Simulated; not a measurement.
# SnOs2: a trial structure relaxed, part 2 of 2

The task: take a trial cell of SnOs2 to zero force and stress.

DFT PBE, scalar-relativistic, plane waves, PAW.

### 5 Relaxation on the finer mesh

The end of the coarse run is made exact in the group found at a tolerance of 0.06 Å and reduced to its primitive cell.

input.yaml

```yaml
crystal:
  lattice:
    - [0.0, 3.0577339612, 3.0577339612]
    - [3.0577339612, 0.0, 3.0577339612]
    - [3.0577339612, 3.0577339612, 0.0]
  atoms:
    - { symbol: Sn, position: [0.0, 0.0, 0.0] }
    - { symbol: Os, position: [0.75, 0.75, 0.75] }
    - { symbol: Os, position: [0.25, 0.25, 0.25] }
basis:
  ecutwfc: 420
kpoints:
  mp_grid: { grid: [14, 14, 14] }
hamiltonian:
  xc: pbe
scf:
  occupations: { method: gaussian, width: 0.1 }
output:
  forces: true
  stress: true
  eigenvalues: true
  write_density: true
  write_potential: true
  elf: true
  volumetric_format: npy
relax:
  adjacent_minimum: "off"
  f_tol: 0.01
  max_steps: 80
  cell: { stress_tol: 0.05 }
```

Launch:

```console
> dft run input.yaml --threads 1 --pin off --max-ram 2048MiB --backend cpu --events-out ev --progress --plain --runs-dir out
```

Output:

```text
Warning: RAYON_NUM_THREADS=1 ignored (pool sized by the plan → 1); use --threads N
Engine: dft, x86_64-unknown-linux-gnu
Pseudopotentials: kind: paw
Pseudopotential: Sn, paw, valence charge 14, recommended cutoff 420 eV (normal), Sn.paw
Pseudopotential: Os, paw, valence charge 16, recommended cutoff 420 eV (normal), Os.paw
Functional definition: PBE
  parameter kappa = 0.804
  parameter beta = 0.06672455060314922
  exchange = pbe_x(kappa = kappa, mu = beta*pi^2/3)
  correlation = pbe_c(beta = beta)
Crystal: 3 atoms, lattice volume = 57.178 Å³
Basis set: ecut = 420 eV, 1139 PW (Γ), exchange–correlation on 60×60×60 points (8 copies of the dense FFT grid, shifted against one another)
Bands: 28, of which v1, the nominal top of the filled ones, is band 23 counted from 1 (22 counted from 0)
Symmetry: 48 space group operations
Space group: Fm-3m (ITA 225), of the structure as read, at distance tolerance 3.9e-5 Å
k-points: 104 of 2744
Non-local potential: Sn, projectors of the file, l = 0: 2, l = 1: 2, l = 2: 2, l = 3: 2
Non-local potential: Os, projectors of the file, l = 0: 3, l = 1: 2, l = 2: 2, l = 3: 1
PAW form: soft (Blöchl's): semilocal exchange-correlation on the pseudo side does not see the compensation charge
PAW one-centre angular grid: Sn, 590 points (default); XC on 64 Gauss nodes
PAW one-centre angular grid: Os, 590 points (default); XC on 64 Gauss nodes
Initial density: superposition of atomic densities (neutral atoms: chi_scale 0, normalization atom), corrected by the library's trained network
Initial wavefunctions: pseudopotential atomic-orbital guess
Functional: x = pbe(κ = 0.804, μ = 0.2195149727645171), c = pbe(β = 0.06672455060314922)
SCF iter   1: F=—  HF=-28789.402475 eV  |F-HF|=—  |Δ(HF+E_count)|=         —  Δρ=5.63e-3  dr2=2.16e-2  ethr=1.77e-3  ⟨swp⟩=5.8  Hψ=11647  notcnv=0
preconditioner: auto → LDOS  [metal: Δε(μ)=0.011 eV  Ē_g=11.845 eV  σ=0.100 eV  W_gap=0.06  n_scr=14 (ndim 8)  ℏωp=26.9 eV  f_vac=0.014  D(μ)=4.69/eV (n_scr^D=58)  β→1.0]
SCF iter   2: F=—  HF=-28789.397765 eV  |F-HF|=—  |Δ(HF+E_count)|=   4.71e-3  Δρ=2.06e-3  dr2=1.77e-3  ethr=4.70e-5  ⟨swp⟩=2.0  Hψ=4794  notcnv=0  defer=1
SCF iter   3: F=—  HF=-28789.397670 eV  |F-HF|=—  |Δ(HF+E_count)|=   9.48e-5  Δρ=4.77e-4  dr2=1.69e-4  ethr=3.84e-6  ⟨swp⟩=2.0  Hψ=5232  notcnv=0  defer=1
SCF iter   4: F=—  HF=-28789.397632 eV  |F-HF|=—  |Δ(HF+E_count)|=   3.79e-5  Δρ=1.08e-4  dr2=9.67e-6  ethr=3.67e-7  ⟨swp⟩=2.2  Hψ=4122  notcnv=0  defer=1
SCF iter   5: F=—  HF=-28789.397632 eV  |F-HF|=—  |Δ(HF+E_count)|=   4.26e-7  Δρ=2.81e-5  dr2=3.55e-7  ethr=2.10e-8  ⟨swp⟩=2.0  Hψ=4412  notcnv=0  defer=1
SCF iter   6: F=-28789.397632 eV  HF=-28789.397632 eV  |F-HF|=7.98e-9  |Δ(HF+E_count)|=   1.31e-7  Δρ=3.99e-6  dr2=4.51e-9  ethr=2.17e-10  ⟨swp⟩=10.8  Hψ=20333  notcnv=0
SCF 1 converged in 6 iterations: F = -28789.397632 eV  dr2 = 4.51e-9
relax step   1: F+E_penalty+E_count = -28789.39763185 eV  Δ(F+E_penalty+E_count) = +0.000e0 eV  max|allowed force component| = 8.481e-18 eV/Å  Δτ_max = 0.0000 Å  P = +0.202 GPa  Ω = 57.178 Å³  (6 SCF iters, dr2 threshold 1.00e-7 eV, accepted)
Crystal: 3 atoms, lattice volume = 57.346 Å³
Initial density: handed on by an earlier stage of this run
Initial wavefunctions: those handed on with the density
iter 1 solved again at ethr=1.32e-8 eV; its pass at ethr=3.10e-3 eV (dr2=6.09e-6 eV) is discarded
SCF iter   1: F=—  HF=-28789.397451 eV  |F-HF|=—  |Δ(HF+E_count)|=         —  Δρ=8.98e-5  dr2=4.45e-6  ethr=1.32e-8  ⟨swp⟩=3.1  Hψ=14549  notcnv=0
preconditioner: auto → LDOS  [metal: Δε(μ)=0.009 eV  Ē_g=11.783 eV  σ=0.100 eV  W_gap=0.05  n_scr=14 (ndim 8)  ℏωp=26.9 eV  f_vac=0.010  D(μ)=4.61/eV (n_scr^D=58)  β→1.0]
SCF iter   2: F=—  HF=-28789.397448 eV  |F-HF|=—  |Δ(HF+E_count)|=   2.45e-6  Δρ=2.44e-5  dr2=4.07e-7  ethr=9.66e-9  ⟨swp⟩=2.7  Hψ=5363  notcnv=0
SCF iter   3: F=-28789.397448 eV  HF=-28789.397448 eV  |F-HF|=5.34e-8  |Δ(HF+E_count)|=   8.39e-9  Δρ=1.20e-5  dr2=7.27e-8  ethr=2.21e-10  ⟨swp⟩=10.3  Hψ=20584  notcnv=0
SCF 2 converged in 3 iterations: F = -28789.397448 eV  dr2 = 7.27e-8
relax step   2: F+E_penalty+E_count = -28789.39744818 eV  Δ(F+E_penalty+E_count) = +1.837e-4 eV  max|allowed force component| = 4.086e-17 eV/Å  Δτ_max = 0.0000 Å  P = -0.337 GPa  Ω = 57.346 Å³  energy of the carried Pulay correction = -1.116e-4 eV  (3 SCF iters, dr2 threshold 1.02e-7 eV, rejected (line search))
Crystal: 3 atoms, lattice volume = 57.241 Å³
iter 1 solved again at ethr=4.61e-9 eV; its pass at ethr=3.10e-3 eV (dr2=2.12e-6 eV) is discarded
SCF iter   1: F=—  HF=-28789.397632 eV  |F-HF|=—  |Δ(HF+E_count)|=         —  Δρ=5.20e-5  dr2=1.48e-6  ethr=4.61e-9  ⟨swp⟩=3.1  Hψ=14719  notcnv=0
preconditioner: auto → LDOS  [metal: Δε(μ)=0.009 eV  Ē_g=11.794 eV  σ=0.100 eV  W_gap=0.05  n_scr=14 (ndim 8)  ℏωp=26.9 eV  f_vac=0.010  D(μ)=4.60/eV (n_scr^D=58)  β→1.0]
SCF iter   2: F=—  HF=-28789.397630 eV  |F-HF|=—  |Δ(HF+E_count)|=   2.17e-6  Δρ=1.03e-5  dr2=6.96e-8  ethr=3.22e-9  ⟨swp⟩=2.2  Hψ=3454  notcnv=0
SCF iter   3: F=—  HF=-28789.397630 eV  |F-HF|=—  |Δ(HF+E_count)|=   1.48e-8  Δρ=3.39e-6  dr2=4.91e-9  ethr=1.51e-10  ⟨swp⟩=2.1  Hψ=3986  notcnv=0
SCF iter   4: F=—  HF=-28789.397630 eV  |F-HF|=—  |Δ(HF+E_count)|=   1.06e-9  Δρ=1.25e-6  dr2=1.05e-9  ethr=1.07e-11  ⟨swp⟩=2.0  Hψ=5294  notcnv=0
SCF iter   5: F=—  HF=-28789.397630 eV  |F-HF|=—  |Δ(HF+E_count)|=  1.93e-10  Δρ=3.05e-7  dr2=6.05e-11  ethr=2.29e-12  ⟨swp⟩=2.1  Hψ=4037  notcnv=0
SCF iter   6: F=-28789.397630 eV  HF=-28789.397630 eV  |F-HF|=1.09e-11  |Δ(HF+E_count)|=    0.00e0  Δρ=4.12e-8  dr2=1.05e-12  ethr=1.00e-12  ⟨swp⟩=6.1  Hψ=12893  notcnv=0
SCF 3 converged in 6 iterations: F = -28789.397630 eV  dr2 = 1.05e-12
relax step   3: F+E_penalty+E_count = -28789.39762956 eV  Δ(F+E_penalty+E_count) = +2.291e-6 eV  max|allowed force component| = 2.544e-17 eV/Å  Δτ_max = 0.0000 Å  P = -0.001 GPa  Ω = 57.241 Å³  energy of the carried Pulay correction = -4.175e-5 eV  (6 SCF iters, accepted)
Initial wavefunctions: pseudopotential atomic-orbital guess (no wavefunctions were taken with the density)
iter 1 solved again at ethr=7.03e-8 eV; its pass at ethr=3.10e-3 eV (dr2=3.24e-5 eV) is discarded
SCF iter   1: F=—  HF=-28789.397659 eV  |F-HF|=—  |Δ(HF+E_count)|=         —  Δρ=1.81e-6  dr2=9.78e-10  ethr=7.03e-8  ⟨swp⟩=4.1  Hψ=20022  notcnv=0
eigensolver tolerance schedule: the retry pair's looser diagonalisation over-reported the residual by 33086.80 of it (diagonalisation noise at 3.01 of the residual, at the tolerance the schedule requests for it); recorded, not acted on — ethr = c·dr2/N_el stays at c = 1.0e-1
SCF iter   2: F=—  HF=-28789.397657 eV  |F-HF|=—  |Δ(HF+E_count)|=   2.19e-6  Δρ=1.41e-6  dr2=1.33e-9  ethr=2.13e-12  ⟨swp⟩=3.7  Hψ=7536  notcnv=0
SCF iter   3: F=—  HF=-28789.397657 eV  |F-HF|=—  |Δ(HF+E_count)|=  3.82e-10  Δρ=3.32e-7  dr2=8.74e-11  ethr=2.13e-12  ⟨swp⟩=2.7  Hψ=4903  notcnv=0
SCF iter   4: F=-28789.397657 eV  HF=-28789.397657 eV  |F-HF|=3.64e-12  |Δ(HF+E_count)|=  1.82e-11  Δρ=9.06e-8  dr2=5.46e-12  ethr=1.00e-12  ⟨swp⟩=6.6  Hψ=13383  notcnv=0
SCF 4 converged in 4 iterations: F = -28789.397657 eV  dr2 = 5.46e-12
relax step   4: F+E_penalty+E_count = -28789.39765666 eV  Δ(F+E_penalty+E_count) = -2.709e-5 eV  max|allowed force component| = 2.776e-17 eV/Å  Δτ_max = 0.0000 Å  P = -0.001 GPa  Ω = 57.241 Å³  stress off target by 8.65e-4 GPa  SCF on the basis re-selected at this cell (its energy is not comparable with the rows above)  (4 SCF iters)
basis re-selected at this cell: Δ(F+E_penalty+E_count) = -2.709e-5 eV, ΔP = -0.000 GPa vs the last step (what re-selecting the basis moved, of the pressure what is left beyond the Pulay correction that the steps carried, after the strain that the cell walked since its last selection, with what the two solves' SCF thresholds leave and, on support functions, any second-order correction that the steps lacked; it is no measure of the basis error at this ecutwfc). This SCF's stress stands 8.65e-4 GPa from its target on what of the cell is left free (relax.cell.stress_tol is 5.00e-2 GPa) and its largest allowed force component is 2.78e-17 eV/Å (relax.f_tol is 1.00e-2 eV/Å): within both
SCF converged after 4 iterations
Free energy (F): -28789.397657 eV
Harris-Foulkes:  -28789.397657 eV  (|F-HF|=3.64e-12)
Internal energy: -28789.374660 eV  (E = F + TS)
E sigma→0 (E₀):  -28789.386158 eV
Entropy (-TS):   -0.022996 eV (-7.665 meV/atom)
Fermi energy:    16.693551 eV
--- Per-component energies (eV) ---
  E_band       = -376.418122
  E_kinetic    = 1318.481890
  E_local      = -3127.025253  (includes V_loc(G=0)·N_el)
  E_nonlocal   = -35.017900
  E_hartree    = 1455.980063
  E_xc         = -913.308824
  E_vxc        = -660.988454  (∫ρ·V_xc dr)
  E_paw        = -22165.965240  (= ΣΔE_a)
  E_vpaw       = -783.828236  (= ΣTr[D̂ρ^β])
  E_aug_tail   = -0.000127  (compensation charges beyond the density's cutoff)
  E_ewald      = -5322.519269
  E_smearing   = -0.022996  (= −TS)
  E_closure    = 0.000000  (closes the sum)
  Σ components = -28789.397657   (vs F -28789.397657, Δ=0.00e0)
--- Forces (eV/Å), atoms counted from 1 ---
  atom   1  Sn    -0.00000000     0.00000000    -0.00000000
  atom   2  Os     0.00000000     0.00000000     0.00000000
  atom   3  Os    -0.00000000    -0.00000000    -0.00000000
  max |Σ_I F_I| component: 1.39e-17 eV/Å
--- Stress (GPa, compression-positive) ---
       -0.000865       0.000000       0.000000
        0.000000      -0.000865       0.000000
        0.000000       0.000000      -0.000865
  P = ⅓ Tr σ = -0.0009 GPa (-0.009 kbar)
--- Band table (eV; the first three rows and the last of 104) ---
  k-point 0: bands = ["-68.6414", "-68.6234", "-28.1707", "-28.1707", "-28.1707", "-28.0363", "-28.0363", "-28.0363", "-4.0093", "-4.0093", "-4.0093", "-3.9372", "-3.9372", "6.2030", "12.3072", "12.3072", "12.3072", "13.3763", "13.3763", "17.2850", "17.2850", "17.2850", "18.6810", "18.6810", "20.3854", "22.1764", "22.1764", "22.1764"]
  k-point 1: bands = ["-68.6412", "-68.6237", "-28.1690", "-28.1690", "-28.1690", "-28.0383", "-28.0380", "-28.0380", "-4.0109", "-4.0096", "-4.0096", "-3.9367", "-3.9367", "6.2687", "12.2771", "12.3423", "12.3423", "13.4136", "13.4136", "17.1845", "17.2328", "17.2328", "18.4963", "18.4963", "20.4839", "21.3571", "22.2753", "22.2753"]
  k-point 2: bands = ["-68.6405", "-68.6243", "-28.1642", "-28.1642", "-28.1642", "-28.0442", "-28.0431", "-28.0431", "-4.0155", "-4.0105", "-4.0105", "-3.9354", "-3.9354", "6.4618", "12.1922", "12.4448", "12.4448", "13.5258", "13.5258", "16.9074", "17.0789", "17.0789", "18.0370", "18.0370", "19.9369", "20.8604", "22.4514", "22.4514"]
  k-point 103: bands = ["-68.6330", "-68.6317", "-28.1976", "-28.1917", "-28.1226", "-28.0869", "-28.0187", "-28.0145", "-4.0412", "-4.0329", "-4.0176", "-3.9299", "-3.9197", "8.7259", "11.4772", "12.1261", "13.7952", "14.2671", "14.6085", "15.0034", "15.7783", "15.8238", "16.5109", "16.7715", "16.7766", "19.0921", "19.0984", "24.0304"]
--- Relaxed structure (3 steps of the walk, 2 accepted, 1 SCFs on fresh bases) ---
  F+E_penalty+E_count = -28789.39765666 eV   max|allowed force component| = 2.776e-17 eV/Å   (the final SCF, on the basis selected at the relaxed cell)
  cell:  # Å, volume = 57.2409 Å³
    - [-4.076297626316472e-34, 3.058855236130382, 3.058855236130382]
    - [3.058855236130382, -2.5476860164477955e-34, 3.058855236130382]
    - [3.058855236130382, 3.058855236130382, -2.5476860164477955e-34]
  atoms:
    - { symbol: Sn, position: [1.1686768279531231e-35, -3.968033721108674e-35, -4.6596717034996444e-35] }
    - { symbol: Os, position: [0.7499999999999999, 0.7499999999999999, 0.7499999999999999] }
    - { symbol: Os, position: [0.25, 0.25, 0.25] }
```

It took 35 s on 1 thread of Intel Xeon Platinum 8259CL at 2.50GHz (Skylake/Cascade Lake), shared host; peak memory 0.51 GiB.

Relaxation path:

| step | E - E(step 1) (eV/cell) | largest force component (eV/Å) | pressure (GPa) | volume (Å³) |
| --- | --- | --- | --- | --- |
| 1 | 0.0000 | 0.0000 | 0.20 | 57.18 |
| 2 | 0.0002 | 0.0000 | -0.34 | 57.35 |
| 3 | 0.0000 | 0.0000 | 0.00 | 57.24 |
| 4 | 0.0000 | 0.0000 | 0.00 | 57.24 |

Step 1 is the start. Step 4 repeats the geometry before it on a plane-wave basis chosen anew for that cell, so its energy need not be comparable with the rows above. Step 2 was tried and not accepted.

Lengths and angles in the start's conventional setting:

|  | before | after | change |
| --- | --- | --- | --- |
| a (Å) | 6.115 | 6.118 | 0.0 % |
| b (Å) | 6.115 | 6.118 | 0.0 % |
| c (Å) | 6.115 | 6.118 | 0.0 % |
| volume (Å³/atom) | 19.06 | 19.08 | +0.1 % |
| shortest distance (Å) | 2.648 | 2.649 | 0.0 % |
| space group (0.01 Å) | Fm-3m | Fm-3m | same |

Forces and stress were held to the start's 48 operations: a distortion of lower symmetry was not tested.

Axes a, b and c in the maps are those of this run's conventional cell (a, b, c = 6.118, 6.118, 6.118 Å).

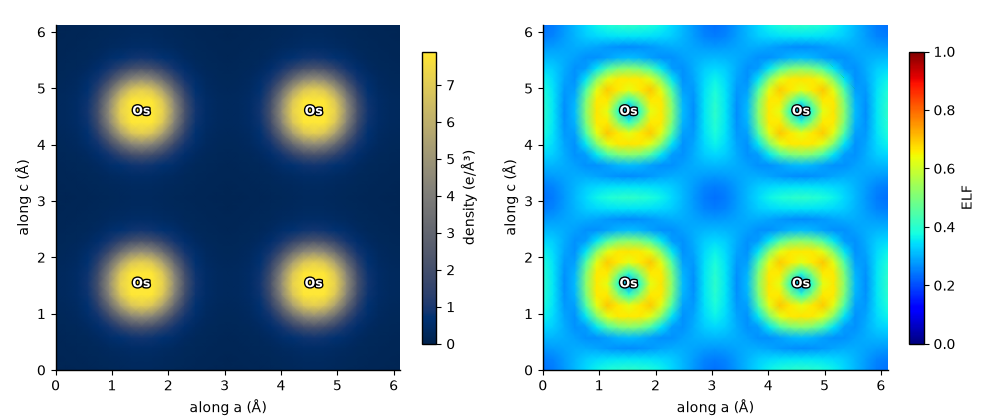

Density (left) and ELF (right) in a lattice plane of the grid's cell (edges 6.12 and 6.12 Å, at 0.250 of the third edge), which holds Os. Only atoms in the plane are labelled. Both are smooth fields of the valence electrons: close to the nuclei they are not physical.

### 6 What came out

What follows sums up all 2 parts. Changes of volume or cell count from the first structure of part 1.

```
                              quantity                                                                      value
symmetry at the end (tolerance 0.05 Å)                                                space group Fm-3m (No. 225)
                     conventional cell  a = 6.118 Å, b = 6.118 Å, c = 6.118 Å, α = 90.00°, β = 90.00°, γ = 90.00°
                                volume                                                              19.08 Å³/atom
     energy over the elements, grey Sn                                                              +1.31 eV/atom
                       gap on the mesh                                                               none (metal)
```

In words: The space group Fm-3m (No. 225) is kept, and the volume per atom grows by 7.8 % from the first guess. The formation energy is positive, so the separate elements lie lower. No finished test with a distortion of lower symmetry is shown, so the end may be a saddle point. The runs treat Os without spin-orbit coupling. Other magnetic orders were not searched.
